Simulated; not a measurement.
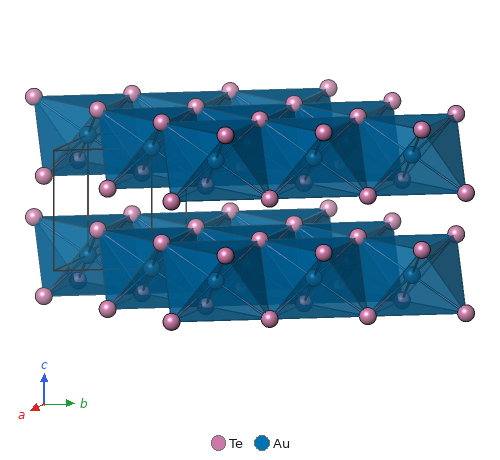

Polyhedra are drawn about Au (bonds: Au–Te below 3.2 Å); other atoms are plain spheres.

The compound is Te₂Au (space group P-3m1, No. 164), taken as the end point of a relaxation with DFT PBEsol, scalar-relativistic, plane waves, PAW.

Sharing among the drawn polyhedra:

| site | polyhedron | corner-sharing neighbours | edge-sharing | face-sharing | bond (Å) |
| --- | --- | --- | --- | --- | --- |
| Au | AuTe6 octahedron | 0 | 6 | 0 | 2.81 |

They form layers of edge-sharing octahedra parallel to (001).

Run time: the PBEsol cell relaxation behind this (3 atoms in its input) took 97 s of wall time on one thread of Arm Neoverse V1, with a peak memory of 0.52 GiB. The host was shared, so the time is rough. The program was a development build.
